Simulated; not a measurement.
# Pt: relaxation and set-up runs, part 2 of 2

Aim: relax Pt, then run the references that a scan would need.

DFT PBEsol, scalar-relativistic, plane waves, PAW. The steps go on from the part before.

## 4. Relaxing cell and atoms

This is Pt in the hcp structure; at room conditions it is fcc.

Contents of input.yaml:

```yaml
crystal:
  lattice:
    - [2.7207320499, 0.0, 0.0]
    - [-1.3603660249, 2.3562230721, 0.0]
    - [0.0, 0.0, 4.7203640117]
  atoms:
    - { symbol: Pt, position: [0.6666666667, 0.3333333333, 0.75] }
    - { symbol: Pt, position: [0.3333333333, 0.6666666667, 0.25] }
basis:
  ecutwfc: 420
kpoints:
  mp_grid: { grid: [18, 18, 10] }
hamiltonian:
  xc: pbesol
  pseudopotentials: { kind: paw, paw: { folder: soft_1 } }
scf:
  occupations: { method: gaussian, width: 0.1 }
output:
  forces: true
  stress: true
  eigenvalues: true
relax:
  adjacent_minimum: "off"
  f_tol: 0.005
  max_steps: 80
  cell: { stress_tol: 0.05 }
```

Launch:

```bash
dft run input.yaml --threads 2 --pin off --max-ram 4096MiB --backend cpu --events-out ev --progress --plain --runs-dir out
```

The program printed:

```text
Warning: <dir> the record states the generating functional pbe (its physics header spells it `PBE`), which answers neither for hamiltonian.xc's functional nor for the pbesol family's — results may be inconsistent (PPs are generated against a specific XC)
Warning: RAYON_NUM_THREADS=2 ignored (pool sized by the plan → 2); use --threads N
Engine: dft, aarch64-unknown-linux-gnu
Pseudopotentials: kind: paw
Pseudopotential: Pt, paw, valence charge 18, recommended cutoff 420 eV (normal), <dir>
Functional definition: PBEsol
  exchange = pbesol_x
  correlation = pbesol_c
Crystal: 2 atoms, lattice volume = 30.261 Å³
Basis set: ecut = 420 eV, 597 PW (Γ), exchange–correlation on 40×40×64 points (8 copies of the dense FFT grid, shifted against one another)
Bands: 22, of which v1, the nominal top of the filled ones, is band 18 counted from 1 (17 counted from 0)
Symmetry: 24 space group operations
Space group: P63/mmc (ITA 194), of the structure as read, at distance tolerance 3.1e-5 Å
k-points: 222 of 3240
Non-local potential: Pt, projectors of the file, l = 0: 3, l = 1: 2, l = 2: 2, l = 3: 1
PAW form: soft (Blöchl's): semilocal exchange-correlation on the pseudo side does not see the compensation charge
PAW frozen core: Pt, regenerated for the run's functional, and the local potential with it (the file was generated under x = pbe(κ = 0.804, μ = 0.2195149727645171), c = pbe(β = 0.06672455060314922))
PAW one-centre angular grid: Pt, 590 points (default); XC on 64 Gauss nodes
Initial density: superposition of atomic densities (chi_scale 0.1, normalization cell)
Initial wavefunctions: pseudopotential atomic-orbital guess
Functional: x = pbesol(κ = 0.804, μ = 0.12345679012345678), c = pbesol(β = 0.046)
SCF iter   1: F=—  HF=-24771.478483 eV  |F-HF|=—  |Δ(HF+E_count)|=         —  Δρ=9.30e-2  dr2=2.47e0  ethr=3.10e-3  ⟨swp⟩=4.3  Hψ=18348  notcnv=0
preconditioner: auto → Kerker (q_TF=auto, 2.808 Å⁻¹)  [metal: Δε(μ)=0.008 eV  Ē_g=9.318 eV  σ=0.100 eV  W_gap=0.04  n_scr=10 (ndim 8)  ℏωp=30.2 eV  f_vac=0.000  D(μ)=3.14/eV (n_scr^D=36)]
SCF iter   2: F=—  HF=-24770.858206 eV  |F-HF|=—  |Δ(HF+E_count)|=   6.20e-1  Δρ=4.82e-2  dr2=6.55e-1  ethr=3.10e-3  ⟨swp⟩=2.8  Hψ=9537  notcnv=0  defer=11
SCF iter   3: F=—  HF=-24770.652942 eV  |F-HF|=—  |Δ(HF+E_count)|=   2.05e-1  Δρ=6.69e-3  dr2=6.71e-3  ethr=1.82e-3  ⟨swp⟩=2.0  Hψ=7853  notcnv=0  defer=11
SCF iter   4: F=—  HF=-24770.652758 eV  |F-HF|=—  |Δ(HF+E_count)|=   1.84e-4  Δρ=9.41e-4  dr2=2.49e-4  ethr=1.86e-5  ⟨swp⟩=1.2  Hψ=6738  notcnv=0  defer=8
SCF iter   5: F=—  HF=-24770.652753 eV  |F-HF|=—  |Δ(HF+E_count)|=   4.69e-6  Δρ=2.65e-4  dr2=1.43e-5  ethr=6.91e-7  ⟨swp⟩=2.1  Hψ=7073  notcnv=0  defer=8
SCF iter   6: F=—  HF=-24770.652736 eV  |F-HF|=—  |Δ(HF+E_count)|=   1.73e-5  Δρ=4.12e-5  dr2=3.69e-7  ethr=3.98e-8  ⟨swp⟩=2.7  Hψ=8611  notcnv=0  defer=8
SCF iter   7: F=-24770.652736 eV  HF=-24770.652736 eV  |F-HF|=5.72e-9  |Δ(HF+E_count)|=   1.74e-8  Δρ=7.15e-6  dr2=1.19e-8  ethr=2.78e-10  ⟨swp⟩=4.3  Hψ=16545  notcnv=0
SCF 1 converged in 7 iterations: F = -24770.652736 eV  dr2 = 1.19e-8
relax step   1: F+E_penalty+E_count = -24770.65273605 eV  Δ(F+E_penalty+E_count) = +0.000e0 eV  max|allowed force component| = 1.110e-16 eV/Å  Δτ_max = 0.0000 Å  P = +0.194 GPa  Ω = 30.261 Å³  (7 SCF iters, dr2 threshold 1.00e-7 eV, accepted)
Crystal: 2 atoms, lattice volume = 30.286 Å³
Initial density: handed on by an earlier stage of this run
Initial wavefunctions: those handed on with the density
iter 1 solved again at ethr=9.67e-7 eV; its pass at ethr=3.10e-3 eV (dr2=3.48e-4 eV) is discarded
SCF iter   1: F=—  HF=-24770.653074 eV  |F-HF|=—  |Δ(HF+E_count)|=         —  Δρ=1.05e-3  dr2=9.94e-5  ethr=9.67e-7  ⟨swp⟩=2.0  Hψ=23682  notcnv=0
preconditioner: auto → Kerker (q_TF=auto, 2.808 Å⁻¹)  [metal: Δε(μ)=0.008 eV  Ē_g=9.424 eV  σ=0.100 eV  W_gap=0.05  n_scr=10 (ndim 8)  ℏωp=30.2 eV  f_vac=0.000  D(μ)=3.77/eV (n_scr^D=42)]
SCF iter   2: F=—  HF=-24770.653028 eV  |F-HF|=—  |Δ(HF+E_count)|=   4.58e-5  Δρ=4.87e-4  dr2=1.96e-5  ethr=2.76e-7  ⟨swp⟩=1.0  Hψ=4884  notcnv=0
SCF iter   3: F=—  HF=-24770.653022 eV  |F-HF|=—  |Δ(HF+E_count)|=   5.42e-6  Δρ=5.67e-5  dr2=2.84e-7  ethr=5.45e-8  ⟨swp⟩=1.0  Hψ=4938  notcnv=0
iter 4 did not close the SCF: its close was put off for the readings that it lacked (scf_convergence_deferred on its scf_iter line)
SCF iter   4: F=-24770.653022 eV  HF=-24770.653022 eV  |F-HF|=4.75e-9  |Δ(HF+E_count)|=   2.41e-8  Δρ=6.51e-6  dr2=1.20e-8  ethr=7.90e-10  ⟨swp⟩=2.6  Hψ=8853  notcnv=0
iter 5 did not close the SCF: its close was put off for the readings that it lacked (scf_convergence_deferred on its scf_iter line)
SCF iter   5: F=-24770.653022 eV  HF=-24770.653022 eV  |F-HF|=2.36e-10  |Δ(HF+E_count)|=   3.56e-9  Δρ=1.48e-6  dr2=5.80e-10  ethr=3.34e-11  ⟨swp⟩=2.3  Hψ=7125  notcnv=0
SCF iter   6: F=-24770.653022 eV  HF=-24770.653022 eV  |F-HF|=7.28e-12  |Δ(HF+E_count)|=  1.38e-10  Δρ=2.71e-7  dr2=1.37e-11  ethr=1.61e-12  ⟨swp⟩=1.0  Hψ=12826  notcnv=0
SCF 2 converged in 6 iterations: F = -24770.653022 eV  dr2 = 1.37e-11
relax step   2: F+E_penalty+E_count = -24770.65302239 eV  Δ(F+E_penalty+E_count) = -2.863e-4 eV  max|allowed force component| = 1.203e-16 eV/Å  Δτ_max = 0.0000 Å  P = -0.181 GPa  Ω = 30.286 Å³  energy of the carried Pulay correction = -2.278e-5 eV  (6 SCF iters, dr2 threshold 2.00e-7 eV, accepted)
Crystal: 2 atoms, lattice volume = 30.255 Å³
iter 1 solved again at ethr=1.73e-8 eV; its pass at ethr=3.10e-3 eV (dr2=6.21e-6 eV) is discarded
SCF iter   1: F=—  HF=-24770.653070 eV  |F-HF|=—  |Δ(HF+E_count)|=         —  Δρ=1.58e-4  dr2=2.78e-6  ethr=1.73e-8  ⟨swp⟩=2.0  Hψ=23587  notcnv=0
preconditioner: auto → Kerker (q_TF=auto, 2.809 Å⁻¹)  [metal: Δε(μ)=0.005 eV  Ē_g=9.435 eV  σ=0.100 eV  W_gap=0.03  n_scr=10 (ndim 8)  ℏωp=30.2 eV  f_vac=0.000  D(μ)=3.73/eV (n_scr^D=42)]
SCF iter   2: F=—  HF=-24770.653053 eV  |F-HF|=—  |Δ(HF+E_count)|=   1.69e-5  Δρ=7.87e-5  dr2=6.85e-7  ethr=7.71e-9  ⟨swp⟩=1.0  Hψ=4884  notcnv=0
iter 3 did not close the SCF: its close was put off for the readings that it lacked (scf_convergence_deferred on its scf_iter line)
SCF iter   3: F=-24770.653053 eV  HF=-24770.653053 eV  |F-HF|=4.67e-9  |Δ(HF+E_count)|=   1.44e-7  Δρ=9.43e-6  dr2=1.56e-8  ethr=1.90e-9  ⟨swp⟩=1.3  Hψ=5358  notcnv=0
iter 4 did not close the SCF: its close was put off for the readings that it lacked (scf_convergence_deferred on its scf_iter line)
SCF iter   4: F=-24770.653053 eV  HF=-24770.653053 eV  |F-HF|=3.38e-10  |Δ(HF+E_count)|=   5.28e-9  Δρ=1.96e-6  dr2=1.03e-9  ethr=4.33e-11  ⟨swp⟩=2.5  Hψ=7537  notcnv=0
iter 5 did not close the SCF: its close was put off for the readings that it lacked (scf_convergence_deferred on its scf_iter line)
SCF iter   5: F=-24770.653053 eV  HF=-24770.653053 eV  |F-HF|=7.28e-12  |Δ(HF+E_count)|=  1.89e-10  Δρ=4.66e-7  dr2=3.83e-11  ethr=2.85e-12  ⟨swp⟩=2.1  Hψ=6751  notcnv=0
SCF iter   6: F=-24770.653053 eV  HF=-24770.653053 eV  |F-HF|=3.64e-12  |Δ(HF+E_count)|=  3.64e-12  Δρ=1.07e-7  dr2=3.67e-12  ethr=1.00e-12  ⟨swp⟩=1.0  Hψ=10656  notcnv=0
SCF 3 converged in 6 iterations: F = -24770.653053 eV  dr2 = 3.67e-12
relax step   3: F+E_penalty+E_count = -24770.65305314 eV  Δ(F+E_penalty+E_count) = -3.075e-5 eV  max|allowed force component| = 1.850e-17 eV/Å  Δτ_max = 0.0000 Å  P = +0.129 GPa  Ω = 30.255 Å³  energy of the carried Pulay correction = -7.644e-6 eV  (6 SCF iters, dr2 threshold 1.60e-7 eV, accepted)
Crystal: 2 atoms, lattice volume = 30.270 Å³
iter 1 solved again at ethr=3.17e-9 eV; its pass at ethr=3.10e-3 eV (dr2=1.14e-6 eV) is discarded
SCF iter   1: F=—  HF=-24770.653070 eV  |F-HF|=—  |Δ(HF+E_count)|=         —  Δρ=6.47e-5  dr2=5.09e-7  ethr=3.17e-9  ⟨swp⟩=2.3  Hψ=23630  notcnv=0
preconditioner: auto → Kerker (q_TF=auto, 2.808 Å⁻¹)  [metal: Δε(μ)=0.003 eV  Ē_g=9.430 eV  σ=0.100 eV  W_gap=0.02  n_scr=10 (ndim 8)  ℏωp=30.2 eV  f_vac=0.000  D(μ)=3.72/eV (n_scr^D=42)]
SCF iter   2: F=—  HF=-24770.653053 eV  |F-HF|=—  |Δ(HF+E_count)|=   1.66e-5  Δρ=3.32e-5  dr2=1.37e-7  ethr=1.41e-9  ⟨swp⟩=1.0  Hψ=4884  notcnv=0
iter 3 did not close the SCF: its close was put off for the readings that it lacked (scf_convergence_deferred on its scf_iter line)
SCF iter   3: F=-24770.653053 eV  HF=-24770.653053 eV  |F-HF|=1.60e-9  |Δ(HF+E_count)|=   2.89e-8  Δρ=4.49e-6  dr2=4.52e-9  ethr=3.81e-10  ⟨swp⟩=1.8  Hψ=6546  notcnv=0
iter 4 did not close the SCF: its close was put off for the readings that it lacked (scf_convergence_deferred on its scf_iter line)
SCF iter   4: F=-24770.653053 eV  HF=-24770.653053 eV  |F-HF|=3.64e-11  |Δ(HF+E_count)|=  7.46e-10  Δρ=7.91e-7  dr2=1.04e-10  ethr=1.25e-11  ⟨swp⟩=2.1  Hψ=6822  notcnv=0
iter 5 did not close the SCF: its close was put off for the readings that it lacked (scf_convergence_deferred on its scf_iter line)
SCF iter   5: F=-24770.653053 eV  HF=-24770.653053 eV  |F-HF|=7.28e-12  |Δ(HF+E_count)|=  2.18e-11  Δρ=1.92e-7  dr2=7.97e-12  ethr=1.00e-12  ⟨swp⟩=1.1  Hψ=4980  notcnv=0
SCF iter   6: F=-24770.653053 eV  HF=-24770.653053 eV  |F-HF|=0.00e0  |Δ(HF+E_count)|=  7.28e-12  Δρ=4.05e-8  dr2=2.85e-13  ethr=1.00e-12  ⟨swp⟩=1.0  Hψ=10656  notcnv=0
SCF 4 converged in 6 iterations: F = -24770.653053 eV  dr2 = 2.85e-13
relax step   4: F+E_penalty+E_count = -24770.65305321 eV  Δ(F+E_penalty+E_count) = -7.045e-8 eV  max|allowed force component| = 1.110e-16 eV/Å  Δτ_max = 0.0000 Å  P = -0.009 GPa  Ω = 30.270 Å³  energy of the carried Pulay correction = -1.373e-5 eV  (6 SCF iters, dr2 threshold 5.85e-8 eV, accepted)
Initial wavefunctions: pseudopotential atomic-orbital guess (no wavefunctions were taken with the density)
iter 1 solved again at ethr=9.16e-9 eV; its pass at ethr=3.10e-3 eV (dr2=3.30e-6 eV) is discarded
SCF iter   1: F=—  HF=-24770.653079 eV  |F-HF|=—  |Δ(HF+E_count)|=         —  Δρ=6.09e-6  dr2=1.73e-9  ethr=9.16e-9  ⟨swp⟩=3.3  Hψ=32577  notcnv=0
preconditioner: auto → Kerker (q_TF=auto, 2.808 Å⁻¹)  [metal: Δε(μ)=0.004 eV  Ē_g=9.430 eV  σ=0.100 eV  W_gap=0.02  n_scr=10 (ndim 8)  ℏωp=30.2 eV  f_vac=0.000  D(μ)=3.73/eV (n_scr^D=42)]
SCF iter   2: F=—  HF=-24770.653063 eV  |F-HF|=—  |Δ(HF+E_count)|=   1.65e-5  Δρ=3.18e-6  dr2=4.08e-10  ethr=4.80e-12  ⟨swp⟩=2.6  Hψ=9176  notcnv=0
iter 3 did not close the SCF: its close was put off for the readings that it lacked (scf_convergence_deferred on its scf_iter line)
SCF iter   3: F=-24770.653063 eV  HF=-24770.653063 eV  |F-HF|=0.00e0  |Δ(HF+E_count)|=  5.24e-10  Δρ=3.27e-7  dr2=1.00e-11  ethr=1.13e-12  ⟨swp⟩=2.6  Hψ=8558  notcnv=0
iter 4 did not close the SCF: its close was put off for the readings that it lacked (scf_convergence_deferred on its scf_iter line)
SCF iter   4: F=-24770.653063 eV  HF=-24770.653063 eV  |F-HF|=1.82e-11  |Δ(HF+E_count)|=  1.82e-11  Δρ=7.66e-8  dr2=4.00e-13  ethr=1.00e-12  ⟨swp⟩=1.0  Hψ=4884  notcnv=0
iter 5 did not close the SCF: its close was put off for the readings that it lacked (scf_convergence_deferred on its scf_iter line)
SCF iter   5: F=-24770.653063 eV  HF=-24770.653063 eV  |F-HF|=0.00e0  |Δ(HF+E_count)|=  7.28e-12  Δρ=1.20e-8  dr2=1.61e-14  ethr=1.00e-12  ⟨swp⟩=1.0  Hψ=4884  notcnv=0
iter 6 did not close the SCF: its close was put off for the readings that it lacked (scf_convergence_deferred on its scf_iter line)
SCF iter   6: F=-24770.653063 eV  HF=-24770.653063 eV  |F-HF|=3.64e-12  |Δ(HF+E_count)|=  3.64e-12  Δρ=1.93e-9  dr2=6.00e-16  ethr=1.00e-12  ⟨swp⟩=1.0  Hψ=4884  notcnv=0
SCF iter   7: F=-24770.653063 eV  HF=-24770.653063 eV  |F-HF|=7.28e-12  |Δ(HF+E_count)|=  7.28e-12  Δρ=3.71e-10  dr2=2.08e-17  ethr=1.00e-12  ⟨swp⟩=2.0  Hψ=12632  notcnv=0
SCF 5 converged in 7 iterations: F = -24770.653063 eV  dr2 = 2.08e-17
relax step   5: F+E_penalty+E_count = -24770.65306260 eV  Δ(F+E_penalty+E_count) = -9.386e-6 eV  max|allowed force component| = 1.110e-16 eV/Å  Δτ_max = 0.0000 Å  P = -0.010 GPa  Ω = 30.270 Å³  stress off target by 2.23e-2 GPa  SCF on the basis re-selected at this cell (its energy is not comparable with the rows above)  (7 SCF iters)
basis re-selected at this cell: Δ(F+E_penalty+E_count) = -9.386e-6 eV, ΔP = -0.001 GPa vs the last step (what re-selecting the basis moved, of the pressure what is left beyond the Pulay correction that the steps carried, after the strain that the cell walked since its last selection, with what the two solves' SCF thresholds leave and, on support functions, any second-order correction that the steps lacked; it is no measure of the basis error at this ecutwfc). This SCF's stress stands 2.23e-2 GPa from its target on what of the cell is left free (relax.cell.stress_tol is 5.00e-2 GPa) and its largest allowed force component is 1.11e-16 eV/Å (relax.f_tol is 5.00e-3 eV/Å): within both
SCF converged after 7 iterations
Free energy (F): -24770.653063 eV
Harris-Foulkes:  -24770.653063 eV  (|F-HF|=7.28e-12)
Internal energy: -24770.634437 eV  (E = F + TS)
E sigma→0 (E₀):  -24770.643750 eV
Entropy (-TS):   -0.018626 eV (-9.313 meV/atom)
Fermi energy:    23.082771 eV
--- Per-component energies (eV) ---
  E_band       = -267.219258
  E_kinetic    = 1193.850341
  E_local      = -2867.550530  (includes V_loc(G=0)·N_el)
  E_nonlocal   = 414.366668
  E_hartree    = 1087.021272
  E_xc         = -462.146795
  E_vxc        = -541.968226  (∫ρ·V_xc dr)
  E_paw        = -18691.736651  (= ΣΔE_a)
  E_vpaw       = -639.962308  (= ΣTr[D̂ρ^β])
  E_aug_tail   = 0.002253  (compensation charges beyond the density's cutoff)
  E_ewald      = -5445.015056
  E_core_change = 0.574062  (= ΣΔE_core)
  E_smearing   = -0.018626  (= −TS)
  E_closure    = -0.000000  (closes the sum)
  Σ components = -24770.653063   (vs F -24770.653063, Δ=0.00e0)
--- Forces (eV/Å), atoms counted from 1 ---
  atom   1  Pt    -0.00000000    -0.00000000     0.00000000
  atom   2  Pt     0.00000000     0.00000000     0.00000000
  max |Σ_I F_I| component: 2.78e-17 eV/Å
--- Stress (GPa, compression-positive) ---
       -0.003479       0.000000       0.000000
        0.000000      -0.003479       0.000000
        0.000000       0.000000      -0.022346
  P = ⅓ Tr σ = -0.0098 GPa (-0.098 kbar)
--- Band table (eV; the first three rows and the last of 222) ---
  k-point 0: bands = ["-75.4955", "-75.4712", "-29.7007", "-29.4501", "-29.4501", "-29.4018", "-29.4018", "-29.3048", "12.8397", "15.5655", "18.8783", "19.4065", "19.4065", "19.8109", "19.8109", "21.1174", "21.1174", "22.1330", "22.8542", "22.8542", "28.0799", "38.0297"]
  k-point 1: bands = ["-75.4949", "-75.4717", "-29.6912", "-29.4489", "-29.4489", "-29.4030", "-29.4030", "-29.3147", "12.9301", "15.5557", "18.8533", "19.3912", "19.3912", "19.7827", "19.7827", "21.1883", "21.1883", "21.7195", "22.8366", "22.8366", "28.6544", "37.7053"]
  k-point 2: bands = ["-75.4932", "-75.4735", "-29.6637", "-29.4455", "-29.4455", "-29.4064", "-29.4064", "-29.3434", "13.1942", "15.5100", "18.7893", "19.3603", "19.3603", "19.7064", "19.7064", "20.8254", "21.3805", "21.3805", "22.7768", "22.7768", "30.0382", "37.2911"]
  k-point 221: bands = ["-75.4512", "-75.4512", "-29.7669", "-29.7669", "-29.7327", "-29.7327", "-29.4061", "-29.4061", "17.6124", "17.6124", "18.2455", "18.2455", "19.1540", "19.1540", "20.5092", "20.5092", "22.9007", "22.9007", "29.8033", "29.8033", "29.8746", "29.8746"]
--- Relaxed structure (4 steps of the walk, 4 accepted, 1 SCFs on fresh bases) ---
  F+E_penalty+E_count = -24770.65306260 eV   max|allowed force component| = 1.110e-16 eV/Å   (the final SCF, on the basis selected at the relaxed cell)
  cell:  # Å, volume = 30.2701 Å³
    - [2.7252622209776187, -2.8915560789267727e-11, 0.0]
    - [-1.3626311104637676, 2.360146315355076, 0.0]
    - [0.0, 0.0, 4.706160160957215]
  atoms:
    - { symbol: Pt, position: [0.6666666666666665, 0.33333333333333326, 0.75] }
    - { symbol: Pt, position: [0.33333333333333326, 0.6666666666666666, 0.25] }
```

Run time: 30 s. Hardware: 2 threads of Arm Neoverse N1, shared host; peak memory 0.39 GiB.

Relaxation path:

| step | E - E(step 1) (eV/cell) | largest force component (eV/Å) | pressure (GPa) | volume (Å³) |
| --- | --- | --- | --- | --- |
| 1 | 0.0000 | 0.0000 | 0.19 | 30.26 |
| 2 | -0.0003 | 0.0000 | -0.18 | 30.29 |
| 3 | -0.0003 | 0.0000 | 0.13 | 30.25 |
| 4 | -0.0003 | 0.0000 | -0.01 | 30.27 |
| 5 | -0.0003 | 0.0000 | -0.01 | 30.27 |

Step 1 is the start. Step 5 repeats the geometry before it on a plane-wave basis chosen anew for that cell, so its energy need not be comparable with the rows above.

|  | before | after | change |
| --- | --- | --- | --- |
| a (Å) | 2.721 | 2.725 | +0.2 % |
| b (Å) | 2.721 | 2.725 | +0.2 % |
| c (Å) | 4.720 | 4.706 | -0.3 % |
| volume (Å³/atom) | 15.13 | 15.14 | 0.0 % |
| shortest distance (Å) | 2.721 | 2.725 | +0.2 % |
| space group (0.01 Å) | P6_3/mmc | P6_3/mmc | same |

Forces and stress were held to the start's 24 operations: a distortion of lower symmetry was not tested.

## 5. Reference cell

Contents of input.yaml:

```yaml
crystal:
  lattice:
    - [2.725262221, 0.0, 0.0]
    - [-1.3626311105, 2.3601463154, 0.0]
    - [0.0, 0.0, 4.706160161]
  atoms:
    - { symbol: Pt, position: [0.6666666667, 0.3333333333, 0.75] }
    - { symbol: Pt, position: [0.3333333333, 0.6666666667, 0.25] }
basis:
  ecutwfc: 420
kpoints:
  mp_grid: { grid: [21, 21, 10] }
hamiltonian:
  xc: pbesol
  pseudopotentials: { kind: paw, paw: { folder: soft_1 } }
scf:
  occupations: { method: gaussian, width: 0.15 }
output:
  forces: true
  stress: true
  eigenvalues: true
  write_density: true
  write_potential: true
  elf: true
  volumetric_format: npy
```

Launch:

```bash
dft run input.yaml --threads 2 --pin off --max-ram 4096MiB --backend cpu --events-out ev --progress --plain --runs-dir out
```

The program printed (excerpt; [...] marks lines left out):

```text
Warning: <dir> the record states the generating functional pbe (its physics header spells it `PBE`), which answers neither for hamiltonian.xc's functional nor for the pbesol family's — results may be inconsistent (PPs are generated against a specific XC)
Warning: RAYON_NUM_THREADS=2 ignored (pool sized by the plan → 2); use --threads N
[...]
[... 3 set-up lines as earlier in the session ...]
[...]
Crystal: 2 atoms, lattice volume = 30.270 Å³
Basis set: ecut = 420 eV, 597 PW (Γ), exchange–correlation on 40×40×64 points (8 copies of the dense FFT grid, shifted against one another)
Bands: 22, of which v1, the nominal top of the filled ones, is band 18 counted from 1 (17 counted from 0)
[... 2 set-up lines as earlier in the session ...]
k-points: 288 of 4410
[...]
SCF iter   1: F=—  HF=-24771.486046 eV  |F-HF|=—  |Δ(HF+E_count)|=         —  Δρ=9.26e-2  dr2=2.46e0  ethr=3.10e-3  ⟨swp⟩=4.3  Hψ=23621  notcnv=0
[...]
SCF iter   7: F=-24770.663645 eV  HF=-24770.663645 eV  |F-HF|=6.77e-9  |Δ(HF+E_count)|=   2.11e-8  Δρ=8.16e-6  dr2=1.43e-8  ethr=2.78e-10  ⟨swp⟩=7.1  Hψ=36720  notcnv=0
[...]
SCF converged after 7 iterations
Free energy (F): -24770.663645 eV
[...]
E sigma→0 (E₀):  -24770.642710 eV
Entropy (-TS):   -0.041872 eV (-20.936 meV/atom)
Fermi energy:    23.087267 eV
[...]
--- Forces (eV/Å), atoms counted from 1 ---
  atom   1  Pt    -0.00000000    -0.00000000     0.00000000
  atom   2  Pt    -0.00000000     0.00000000     0.00000000
[...]
--- Stress (GPa, compression-positive) ---
        0.362787      -0.000000       0.000000
        0.000000       0.362787       0.000000
        0.000000       0.000000      -0.392693
  P = ⅓ Tr σ = 0.1110 GPa (1.110 kbar)
--- Band table (eV; the first three rows and the last of 288) ---
  k-point 0: bands = ["-75.4949", "-75.4706", "-29.7057", "-29.4469", "-29.4469", "-29.3986", "-29.3986", "-29.3098", "12.8398", "15.5668", "18.8768", "19.4101", "19.4101", "19.8147", "19.8147", "21.1151", "21.1151", "22.1308", "22.8520", "22.8520", "28.0781", "38.0316"]
[...]
```

It took 9.8 s on 2 threads of Arm Neoverse N1, shared host; peak memory 0.4 GiB.

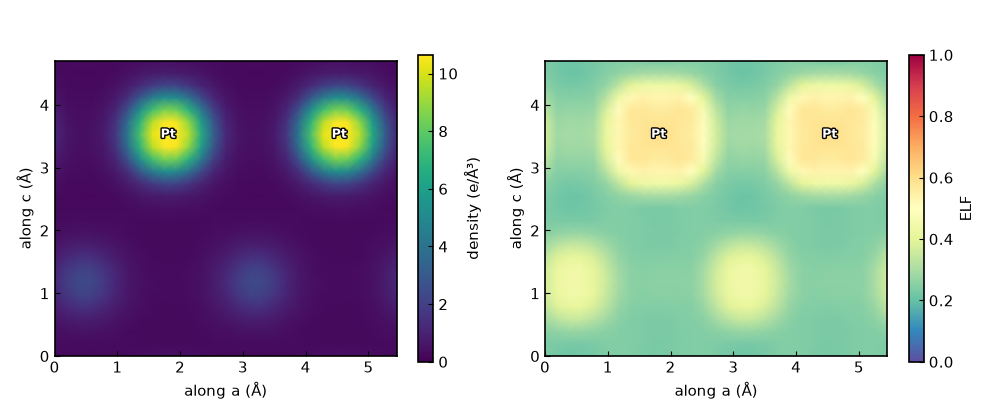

Density (left) and ELF (right) in a lattice plane of the grid's cell (edges 2.73 and 4.71 Å, at 0.333 of the third edge), which holds Pt. Only atoms in the plane are labelled. Both are smooth fields of the valence electrons: close to the nuclei they are not physical.

## 6. Summary of results

This closing draws on all 2 parts. Changes of volume or cell count from the first structure of part 1.

```
            quantity                                                                       value
        relaxed cell  a = 2.725 Å, b = 2.725 Å, c = 4.706 Å, α = 90.00°, β = 90.00°, γ = 120.00°
space group (0.01 Å)                                                          P6_3/mmc (No. 194)
              volume                                                               15.14 Å³/atom
     gap on the mesh                                                                none (metal)
```

**Reading.** Relaxation lowered the volume by 4.3 %. The runs treat Pt without spin-orbit coupling.
